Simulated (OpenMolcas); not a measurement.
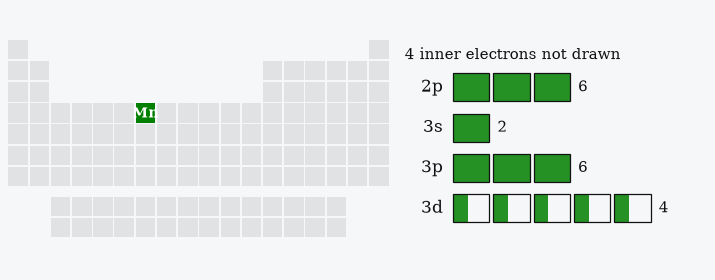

Left, the place of manganese in the periodic table; right, the outer shells of the leading configuration of the lowest level: a box for each of the 2l + 1 orbitals, shaded by the share of the shell that is filled, with the electron count at the right.

Multiconfigurational calculation: Mn³⁺ (part 1 of 2)

- system: Mn³⁺, among 6 point charges of −1.5 e at 1.83 Å, trigonal antiprism (D3d), axial distortion 0.91, whose field is part of the energies.
- method: state-averaged CASSCF, active space 4 electrons in the shell 3d, basis ANO-RCC-VTZP, DKH2 scalar Hamiltonian, spin-orbit coupling by RASSI with atomic mean-field integrals (OpenMolcas)

## The input
```
&GATEWAY
Coord
1

Mn 0.0 0.0 0.0
Basis=ANO-RCC-VTZP
Group=XYZ
NoMove
AngMom=0.0 0.0 0.0
AMFI
XField
3 Angstrom 0
0.000000 1.397941 1.180958 -1.500000
1.210652 -0.698970 1.180958 -1.500000
1.210652 0.698970 -1.180958 -1.500000
&SEWARD
&RASSCF
FileOrb=start.orb
Symmetry=1
Spin=5
nActEl=4 0 0
Inactive=3 6
Ras2=5 0
CIRoot=5 5 1
SDav=5
CIMx=300
Iter=120 100
PrWF=0.3
OrbListing=Nothing
MaxOrb=0
>>> COPY $Project.JobIph JOB001
&RASSCF
FileOrb=start.orb
Symmetry=1
Spin=3
nActEl=4 0 0
Inactive=3 6
Ras2=5 0
CIRoot=45 45 1
SDav=45
CIMx=300
Iter=120 100
PrWF=0.3
OrbListing=Nothing
MaxOrb=0
>>> COPY $Project.JobIph JOB002
&RASSCF
FileOrb=start.orb
Symmetry=1
Spin=1
nActEl=4 0 0
Inactive=3 6
Ras2=5 0
CIRoot=50 50 1
SDav=50
CIMx=300
Iter=120 100
PrWF=0.3
OrbListing=Nothing
MaxOrb=0
>>> COPY $Project.JobIph JOB003
&RASSI
NrOfJobIphs=3 5 45 50
1 2 3 4 5
1 2 3 4 5 6 7 8 9 10 11 12 13 14 15 16 17 18 19 20 21 22 23 24 25 26 27
28 29 30 31 32 33 34 35 36 37 38 39 40 41 42 43 44 45
1 2 3 4 5 6 7 8 9 10 11 12 13 14 15 16 17 18 19 20 21 22 23 24 25 26 27
28 29 30 31 32 33 34 35 36 37 38 39 40 41 42 43 44 45 46 47 48 49 50
IphNames
JOB001
JOB002
JOB003
EJob
SpinOrbit
DIPRint=1.0
SOCoupling=1000.0
Subsets=2
Property=9
'ANGMOM' 1 'ANGMOM' 2 'ANGMOM' 3 'MLTPL  1' 1 'MLTPL  1' 2 'MLTPL  1' 3
'AMFI' 1 'AMFI' 2 'AMFI' 3
SOProperty=3
'ANGMOM' 1 'ANGMOM' 2 'ANGMOM' 3
```

The file start.orb holds starting orbitals from an earlier step. A driver script formed the levels outside the program, from RASSI's spin-orbit matrix and the active-space energies, averaged over the components of each term or state.

Hardware: 1 thread of Arm Neoverse V2, 24 GiB of memory available, shared host.

Run as:
```bash
OMP_NUM_THREADS=1 MOLCAS_MEM=1689 MOLCAS_PROJECT=a pymolcas a.inp > a.log  # once for each step of the input, in one work folder
```

## Log (extracts)
```
--- SEWARD ---
Basis set label: MN.ANO-RCC...6S5P3D2F1G.

      Electronic valence basis set:
      ------------------
      Associated Effective Charge  25.000000 au
      Associated Actual Charge     25.000000 au
      Nuclear Model: Point charge

      Shell  nPrim  nBasis  Cartesian Spherical Contaminant
         s      21       6        X
         p      15       5        X
         d      10       3                 X
         f       6       2                 X
         g       4       1                 X
                  Relativistic Douglas-Kroll-Hess integrals:
                    - DKH order of Hamiltonian: 2
                    - DKH order of Properties : 0
                  Atomic mean-field integrals
--- RASSCF ---
Wave function specifications:
      -----------------------------

      Number of closed shell electrons          18
      Number of electrons in active shells       4
      Max number of holes in RAS1 space          0
      Max nr of electrons in RAS3 space          0
      Number of inactive orbitals                9
      Number of active orbitals                  5
      Number of secondary orbitals              45
      Spin quantum number                      2.0
      State symmetry                             1
Orbital specifications:
      -----------------------

      Symmetry species                           1   2
                                                ag  au
      Frozen orbitals                            0   0
      Inactive orbitals                          3   6
      Active orbitals                            5   0
      RAS1 orbitals                              0   0
      RAS2 orbitals                              5   0
      RAS3 orbitals                              0   0
      Secondary orbitals                        22  23
      Deleted orbitals                           0   0
      Number of basis functions                 30  29
      Number of CSFs                             5
      Number of root(s) required                 5
      Iter CI   SX   CI       RASSCF       Energy    max ROT     max BLB   max BLB  Level Ln srch  Step   QN
          iter iter root      energy       change     param      element    value   shift minimum  type update
 Nr of preliminary CI iterations:   1
      Total energies have been shifted. Add                -1000.00 au
        1   1   12    0  -163.03951394    0.00E+00   1.80E-01*   6  12 2 -3.46E-01*  0.08   0.00    SX    NO
        2   1   13    0  -163.19618555   -1.57E-01* -4.11E-02    5  11 2  2.15E-01*  0.35   0.00    SX    NO
        3   1   13    0  -163.21740025   -2.12E-02*  2.01E-02    6  12 2 -7.13E-02*  0.24   0.00    SX    NO
        4   1   12    0  -163.22044889   -3.05E-03* -9.30E-03    5  11 2  3.41E-02*  0.28   0.00    SX    NO
        5   1   11    0  -163.22106973   -6.21E-04*  2.84E-03    6  12 2 -1.44E-02*  0.26   0.70    QN   YES
        6   1    8    0  -163.22121384   -1.44E-04*  3.40E-04    6  12 2 -1.43E-04*  0.27   1.01    QN   YES
        7   1    7    0  -163.22121389   -5.67E-08* -1.61E-04    6  10 1 -5.98E-05   0.27   0.82    QN   YES
        8   1    5    0  -163.22121390   -1.09E-08*  6.28E-06    5  11 2  1.47E-05   0.27   1.01    QN   YES
        9   1    4    0  -163.22121391   -1.68E-10  -1.72E-06    6  12 2 -1.09E-06   0.27   1.07    QN   YES
      Convergence after  9 iterations
       10   1    4    0  -163.22121391   -3.64E-12  -1.72E-06    6  12 2 -2.52E-07   0.27   1.07    QN   YES
      Natural orbitals and occupation numbers for root  1
      sym 1:   1.000000   1.000000   1.000000   0.000000   1.000000
      Natural orbitals and occupation numbers for root  2
      sym 1:   1.000000  -0.000000   1.000000   1.000000   1.000000
      Natural orbitals and occupation numbers for root  3
      sym 1:   1.000000   1.000000  -0.000000   1.000000   1.000000
::    RASSCF root number  1 Total energy:  -1163.23387189
::    RASSCF root number  2 Total energy:  -1163.23387185
::    RASSCF root number  3 Total energy:  -1163.22251610
::    RASSCF root number  4 Total energy:  -1163.20790485
::    RASSCF root number  5 Total energy:  -1163.20790484
--- RASSCF ---
Wave function specifications:
      -----------------------------

      Number of closed shell electrons          18
      Number of electrons in active shells       4
      Max number of holes in RAS1 space          0
      Max nr of electrons in RAS3 space          0
      Number of inactive orbitals                9
      Number of active orbitals                  5
      Number of secondary orbitals              45
      Spin quantum number                      1.0
      State symmetry                             1
Orbital specifications:
      -----------------------

      Symmetry species                           1   2
                                                ag  au
      Frozen orbitals                            0   0
      Inactive orbitals                          3   6
      Active orbitals                            5   0
      RAS1 orbitals                              0   0
      RAS2 orbitals                              5   0
      RAS3 orbitals                              0   0
      Secondary orbitals                        22  23
      Deleted orbitals                           0   0
      Number of basis functions                 30  29
      Number of CSFs                            45
      Number of root(s) required                45
      Iter CI   SX   CI       RASSCF       Energy    max ROT     max BLB   max BLB  Level Ln srch  Step   QN
          iter iter root      energy       change     param      element    value   shift minimum  type update
 Nr of preliminary CI iterations:   1
      Total energies have been shifted. Add                -1000.00 au
        1   1   11    0  -163.05756472    0.00E+00  -1.59E-02    5  13 1 -1.65E-02*  0.26   0.00    SX    NO
        2   1   11    0  -163.05862471   -1.06E-03*  2.48E-03    4  11 2 -1.65E-02*  0.24   0.00    SX    NO
        3   1   10    0  -163.05872314   -9.84E-05*  1.68E-03    4  11 2  4.11E-03*  0.25   0.00    SX    NO
        4   1   10    0  -163.05874001   -1.69E-05*  6.38E-04    6  12 2 -2.67E-03*  0.25   0.00    SX    NO
        5   1   10    0  -163.05874334   -3.34E-06* -2.23E-04    5  10 2  1.06E-03*  0.25   0.69    QN   YES
        6   1    6    0  -163.05874423   -8.84E-07*  7.76E-06    6  12 2 -2.51E-05   0.25   1.01    QN   YES
        7   1    5    0  -163.05874423   -1.19E-09   3.25E-06    6  12 2 -7.56E-06   0.25   1.31    QN   YES
      Convergence after  7 iterations
        8   1    5    0  -163.05874423   -7.66E-11   3.25E-06    4  11 2  3.08E-07   0.25   1.31    QN   YES
      Natural orbitals and occupation numbers for root  1
      sym 1:   1.723853   0.982205   0.097692   0.184026   1.012224
      Natural orbitals and occupation numbers for root  2
      sym 1:   1.723911   0.994027   0.181345   0.099932   1.000785
      Natural orbitals and occupation numbers for root  3
      sym 1:   1.004695   0.178456   1.004696   0.178455   1.633697
::    RASSCF root number  1 Total energy:  -1163.13721574
::    RASSCF root number  2 Total energy:  -1163.13721574
::    RASSCF root number  3 Total energy:  -1163.13203982
::    RASSCF root number  4 Total energy:  -1163.12462290
::    RASSCF root number  5 Total energy:  -1163.12462288
::    RASSCF root number  6 Total energy:  -1163.12190267
::    RASSCF root number  7 Total energy:  -1163.12051074
::    RASSCF root number  8 Total energy:  -1163.12051073
::    RASSCF root number  9 Total energy:  -1163.11872319
::    RASSCF root number 10 Total energy:  -1163.11683709
::    RASSCF root number 11 Total energy:  -1163.11683708
::    RASSCF root number 12 Total energy:  -1163.10825979
::    RASSCF root number 13 Total energy:  -1163.10718368
::    RASSCF root number 14 Total energy:  -1163.10718367
::    RASSCF root number 15 Total energy:  -1163.10314025
::    RASSCF root number 16 Total energy:  -1163.10314024
::    RASSCF root number 17 Total energy:  -1163.09877157
::    RASSCF root number 18 Total energy:  -1163.09634297
::    RASSCF root number 19 Total energy:  -1163.09550721
::    RASSCF root number 20 Total energy:  -1163.09158952
::    RASSCF root number 21 Total energy:  -1163.09158952
::    RASSCF root number 22 Total energy:  -1163.08636849
::    RASSCF root number 23 Total energy:  -1163.08423844
::    RASSCF root number 24 Total energy:  -1163.08423844
::    RASSCF root number 25 Total energy:  -1163.08257368
::    RASSCF root number 26 Total energy:  -1163.07757098
::    RASSCF root number 27 Total energy:  -1163.07757097
::    RASSCF root number 28 Total energy:  -1163.07579943
::    RASSCF root number 29 Total energy:  -1163.07303589
::    RASSCF root number 30 Total energy:  -1163.07303588
--- RASSCF ---
Wave function specifications:
      -----------------------------

      Number of closed shell electrons          18
      Number of electrons in active shells       4
      Max number of holes in RAS1 space          0
      Max nr of electrons in RAS3 space          0
      Number of inactive orbitals                9
      Number of active orbitals                  5
      Number of secondary orbitals              45
      Spin quantum number                      0.0
      State symmetry                             1
Orbital specifications:
      -----------------------

      Symmetry species                           1   2
                                                ag  au
      Frozen orbitals                            0   0
      Inactive orbitals                          3   6
      Active orbitals                            5   0
      RAS1 orbitals                              0   0
      RAS2 orbitals                              5   0
      RAS3 orbitals                              0   0
      Secondary orbitals                        22  23
      Deleted orbitals                           0   0
      Number of basis functions                 30  29
      Number of CSFs                            50
      Number of root(s) required                50
      Iter CI   SX   CI       RASSCF       Energy    max ROT     max BLB   max BLB  Level Ln srch  Step   QN
          iter iter root      energy       change     param      element    value   shift minimum  type update
 Nr of preliminary CI iterations:   1
      Total energies have been shifted. Add                -1000.00 au
        1   1   11    0  -162.97810604    0.00E+00  -7.30E-03    6  16 1 -7.63E-03*  0.25   0.00    SX    NO
        2   1   10    0  -162.97837873   -2.73E-04*  1.14E-03    4  11 2 -8.41E-03*  0.24   0.00    SX    NO
        3   1   10    0  -162.97840437   -2.56E-05* -7.91E-04    4  11 2  2.23E-03*  0.24   0.00    SX    NO
        4   1   10    0  -162.97840902   -4.65E-06* -3.17E-04    6  12 2 -1.43E-03*  0.24   0.00    SX    NO
        5   1    9    0  -162.97841000   -9.77E-07* -1.10E-04    4  11 2  5.93E-04*  0.24   0.68    QN   YES
        6   1    5    0  -162.97841028   -2.76E-07* -5.76E-06    6  12 2 -1.26E-05   0.24   1.00    QN   YES
        7   1    4    0  -162.97841028   -2.96E-10  -2.53E-06    6  12 2 -3.54E-06   0.24   1.37    QN   YES
      Convergence after  7 iterations
        8   1    4    0  -162.97841028   -2.39E-11  -2.53E-06    6  15 2  1.46E-07   0.24   1.37    QN   YES
      Natural orbitals and occupation numbers for root  1
      sym 1:   0.614556   1.556325   0.136403   1.556312   0.136403
      Natural orbitals and occupation numbers for root  2
      sym 1:   1.748945   0.152693   1.102846   0.111494   0.884023
      Natural orbitals and occupation numbers for root  3
      sym 1:   1.717124   0.155099   0.797071   0.118070   1.212636
::    RASSCF root number  1 Total energy:  -1163.08274611
::    RASSCF root number  2 Total energy:  -1163.08195791
::    RASSCF root number  3 Total energy:  -1163.08195790
::    RASSCF root number  4 Total energy:  -1163.08147177
::    RASSCF root number  5 Total energy:  -1163.08147175
::    RASSCF root number  6 Total energy:  -1163.07219590
::    RASSCF root number  7 Total energy:  -1163.07023264
::    RASSCF root number  8 Total energy:  -1163.07023264
::    RASSCF root number  9 Total energy:  -1163.06965677
::    RASSCF root number 10 Total energy:  -1163.06820755
::    RASSCF root number 11 Total energy:  -1163.06673354
::    RASSCF root number 12 Total energy:  -1163.06260867
::    RASSCF root number 13 Total energy:  -1163.06260866
::    RASSCF root number 14 Total energy:  -1163.05590675
::    RASSCF root number 15 Total energy:  -1163.05181935
::    RASSCF root number 16 Total energy:  -1163.05181934
::    RASSCF root number 17 Total energy:  -1163.04763980
::    RASSCF root number 18 Total energy:  -1163.04763979
::    RASSCF root number 19 Total energy:  -1163.03678976
::    RASSCF root number 20 Total energy:  -1163.03468092
::    RASSCF root number 21 Total energy:  -1163.03468092
::    RASSCF root number 22 Total energy:  -1163.03445885
::    RASSCF root number 23 Total energy:  -1163.02675860
::    RASSCF root number 24 Total energy:  -1163.02675858
::    RASSCF root number 25 Total energy:  -1163.01243383
::    RASSCF root number 26 Total energy:  -1163.00898379
::    RASSCF root number 27 Total energy:  -1163.00898378
::    RASSCF root number 28 Total energy:  -1162.99617759
::    RASSCF root number 29 Total energy:  -1162.98917789
::    RASSCF root number 30 Total energy:  -1162.98766044
```

(Continued in part 2.) Outcome of the run: converged.

Cost: the OpenMolcas run behind this took 20 s of wall time on one thread of Arm Neoverse V2. The machine was shared with other jobs.
